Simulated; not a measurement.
# Single-point calculation of TaN

- system: TaN (P-6m2, 2 atoms in the cell)
- method: DFT, PBEsol, plane waves, PAW, no spin polarisation

The structure derives from an entry of the Crystallography Open Database.

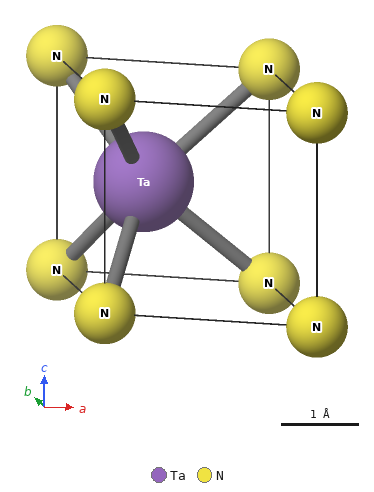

The structure (ball-and-stick view of the cell of the calculation, seen slightly off an axis). Near neighbours in the crystal (not all of them lie inside the picture): Ta has 6 N at 2.22 Å and 8 Ta at 2.87 to 2.92 Å; N has 6 Ta at 2.22 Å.

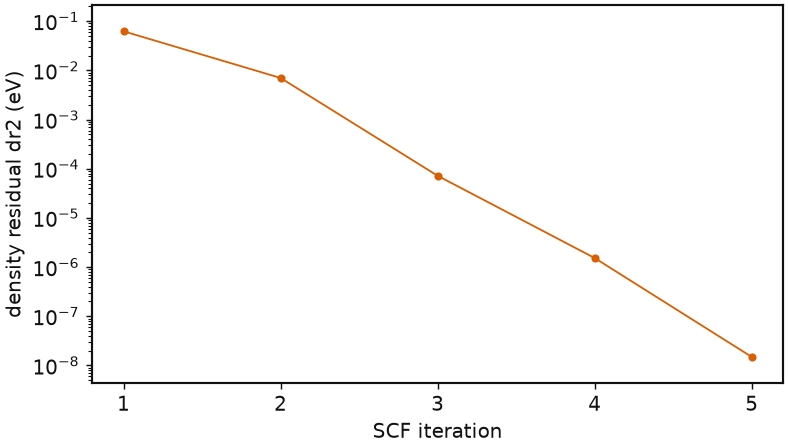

Convergence of the self-consistent field: density residual dr2 against the SCF iteration. The residual falls at every step.

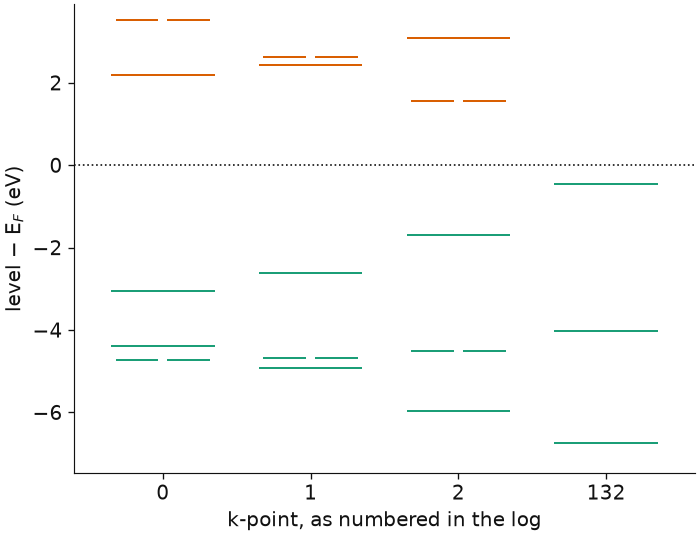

Kohn–Sham levels near the Fermi level (dotted) at the few k-points that the log prints; levels within 0.02 eV of each other stand side by side. The system is metallic on the full mesh.

The input that produced these results follows, with the program's output.

### Input file
```yaml
crystal:
  lattice:
    - [2.9239890448, 0.0, 0.0]
    - [-1.4619945224, 2.5322487932, 0.0]
    - [0.0, 0.0, 2.8707276426]
  atoms:
    - { symbol: Ta, position: [0.3333333333, 0.6666666667, 0.5] }
    - { symbol: "N", position: [0.0, 0.0, 0.0] }
basis:
  ecutwfc: 420
kpoints:
  mp_grid: { grid: [12, 12, 12] }
hamiltonian:
  xc: pbesol
scf:
  occupations: { method: cold, width: 0.05 }
output:
  forces: true
  eigenvalues: true
  stress: true
```

Launch command:
```bash
dft run input.yaml --threads 1 --pin off --max-ram 2560MiB --backend cpu --events-out ev --progress --plain --runs-dir out
```

### Output
```
Engine: dft, aarch64-unknown-linux-gnu
Pseudopotentials: kind: paw
Pseudopotential: Ta, paw, valence charge 13, recommended cutoff 420 eV (normal), Ta.paw
Pseudopotential: N, paw, valence charge 5, recommended cutoff 420 eV (normal), N.paw
Functional definition: PBEsol
  exchange = pbesol_x
  correlation = pbesol_c
Crystal: 2 atoms, lattice volume = 21.256 Å³
Basis set: ecut = 420 eV, 405 PW (Γ), exchange–correlation on 40×40×40 points (8 copies of the dense FFT grid, shifted against one another)
Bands: 13, of which v1, the nominal top of the filled ones, is band 9 counted from 1 (8 counted from 0)
Symmetry: 12 space group operations
Space group: P-6m2 (ITA 187), of the structure as read, at distance tolerance 2.8e-5 Å
k-points: 133 of 1728 (time reversal used)
Non-local potential: Ta, projectors of the file, l = 0: 3, l = 1: 2, l = 2: 2, l = 3: 1
Non-local potential: N, projectors of the file, l = 0: 2, l = 1: 2, l = 2: 1
PAW form: soft (Blöchl's): semilocal exchange-correlation on the pseudo side does not see the compensation charge
PAW frozen core: Ta, regenerated for the run's functional, and the local potential with it (the file was generated under x = pbe(κ = 0.804, μ = 0.2195149727645171), c = pbe(β = 0.06672455060314922))
PAW frozen core: N, regenerated for the run's functional, and the local potential with it (the file was generated under x = pbe(κ = 0.804, μ = 0.2195149727645171), c = pbe(β = 0.06672455060314922))
PAW one-centre angular grid: Ta, 590 points (default); XC on 64 Gauss nodes
PAW one-centre angular grid: N, 110 points (default); XC on 64 Gauss nodes
Initial density: superposition of atomic densities (neutral atoms: chi_scale 0, normalization atom), corrected by the library's trained network
Initial wavefunctions: pseudopotential atomic-orbital guess
Functional: x = pbesol(κ = 0.804, μ = 0.12345679012345678), c = pbesol(β = 0.046)
SCF iter   1: F=—  HF=-10187.657485 eV  |F-HF|=—  |Δ(HF+E_count)|=         —  Δρ=1.75e-2  dr2=6.25e-2  ethr=1.77e-3  ⟨swp⟩=6.0  Hψ=8841  notcnv=0
preconditioner: auto → none  [insulator: Δε(μ)=0.190 eV  Ē_g=11.094 eV  σ=0.050 eV  W_gap=0.87  n_scr=8 (ndim 8)  ℏωp=25.5 eV  f_vac=0.000  D(μ)=0.07/eV (n_scr^D=0)  ε∞_Penn≈6.3]
SCF iter   2: F=—  HF=-10187.645745 eV  |F-HF|=—  |Δ(HF+E_count)|=   1.17e-2  S|Δr|=    0.00e0  Δρ=5.86e-3  dr2=7.02e-3  ethr=3.47e-4  ⟨swp⟩=2.0  Hψ=3243  notcnv=0
SCF iter   3: F=—  HF=-10187.644506 eV  |F-HF|=—  |Δ(HF+E_count)|=   1.24e-3  S|Δr|=    0.00e0  Δρ=8.66e-4  dr2=7.20e-5  ethr=3.90e-5  ⟨swp⟩=2.2  Hψ=2308  notcnv=0
SCF iter   4: F=—  HF=-10187.644527 eV  |F-HF|=—  |Δ(HF+E_count)|=   2.15e-5  S|Δr|=    0.00e0  Δρ=1.36e-4  dr2=1.53e-6  ethr=4.00e-7  ⟨swp⟩=2.2  Hψ=2293  notcnv=0
SCF iter   5: F=-10187.644528 eV  HF=-10187.644528 eV  |F-HF|=8.37e-9  |Δ(HF+E_count)|=   6.41e-7  S|Δr|=    0.00e0  Δρ=1.56e-5  dr2=1.49e-8  ethr=5.56e-10  ⟨swp⟩=6.8  Hψ=8756  notcnv=0
SCF 1 converged in 5 iterations: F = -10187.644528 eV  dr2 = 1.49e-8
  greatest PAW one-centre occupation: 1.000 electrons in one spin orbital (limit 2), on the Ta atom at site 0 (counted from 0), in its partial waves of l = 0
SCF converged after 5 iterations
Stability not checked: this state was not tested for a lower state beside it, because cold or Methfessel-Paxton smearing, or corrected tetrahedra, fill the levels in a way that the test cannot read (fill_not_monotonic; see scf.lower_state_search)
Free energy (F): -10187.644528 eV
Harris-Foulkes:  -10187.644528 eV  (|F-HF|=8.37e-9)
Internal energy: -10187.644470 eV  (E = F + TS)
E sigma→0 (E₀):  -10187.644509 eV
Entropy (-TS):   -0.000058 eV (-0.029 meV/atom)
Fermi energy:    20.500823 eV
--- Per-component energies (eV) ---
  E_band       = -49.163326
  E_kinetic    = 499.966044
  E_local      = -595.479859  (includes V_loc(G=0)·N_el)
  E_nonlocal   = 62.702232
  E_hartree    = 200.444250
  E_xc         = -278.241853
  E_vxc        = -282.106742  (∫ρ·V_xc dr)
  E_paw        = -8395.498161  (= ΣΔE_a)
  E_vpaw       = -135.133784  (= ΣTr[D̂ρ^β])
  E_aug_tail   = 0.000177  (compensation charges beyond the density's cutoff)
  E_ewald      = -1681.779046
  E_core_change = 0.241745  (= ΣΔE_core)
  E_smearing   = -0.000058  (= −TS)
  E_closure    = -0.000000  (closes the sum)
  Σ components = -10187.644528   (vs F -10187.644528, Δ=0.00e0)
--- Forces (eV/Å), atoms counted from 1 ---
  atom   1  Ta     0.00000000     0.00000000     0.00000000
  atom   2  N      0.00000000     0.00000000     0.00000000
  max |Σ_I F_I| component: 5.92e-16 eV/Å
--- Stress (GPa, compression-positive) ---
       -0.034218       0.000000      -0.000000
       -0.000000      -0.034218       0.000000
       -0.000000       0.000000       0.052055
  P = ⅓ Tr σ = -0.0055 GPa (-0.055 kbar)
--- Band table (eV; the first three rows and the last of 133) ---
  k-point 0: bands = ["-47.9588", "-14.3082", "-14.0373", "-14.0373", "2.5682", "15.7601", "15.7601", "16.1022", "17.4471", "22.6932", "24.0347", "24.0347", "24.4540"]
  k-point 1: bands = ["-47.9552", "-14.3791", "-14.0316", "-14.0316", "2.7169", "15.5812", "15.8186", "15.8186", "17.8816", "22.9444", "23.1347", "23.1347", "25.0926"]
  k-point 2: bands = ["-47.9453", "-14.5686", "-14.0160", "-14.0160", "3.1357", "14.5306", "15.9804", "15.9804", "18.8052", "22.0645", "22.0645", "23.5856", "25.3787"]
  k-point 132: bands = ["-47.8148", "-14.9683", "-14.6903", "-14.6140", "4.6465", "12.0139", "13.7646", "16.4814", "20.0355", "24.9679", "25.5420", "27.2436", "28.0844"]
```

### Summary

```tsv
quantity	value
outcome	converged
space group (tolerance 0.01 Å)	P-6m2 (187)
electrons treated	18
free energy	−10187.6445 eV
Fermi energy	20.501 eV
gap on the k-point mesh	none (metallic)
pressure	−0.01 GPa
largest force (length of the vector)	under 0.001 eV/Å
hardware	1 thread of Arm Neoverse V2, 24 GiB of memory available, shared host
wall time	2.6 s
peak memory	0.32 GiB
```

### Remarks

Settings chosen away from the usual ones: scf.occupations.width removed; scf.occupations.method set to tetrahedron_uncorrected (from gaussian); scf.occupations.method set to cold (from tetrahedron_uncorrected); scf.occupations.width set to 0.05. Spin–orbit coupling is left out, which matters for Ta.
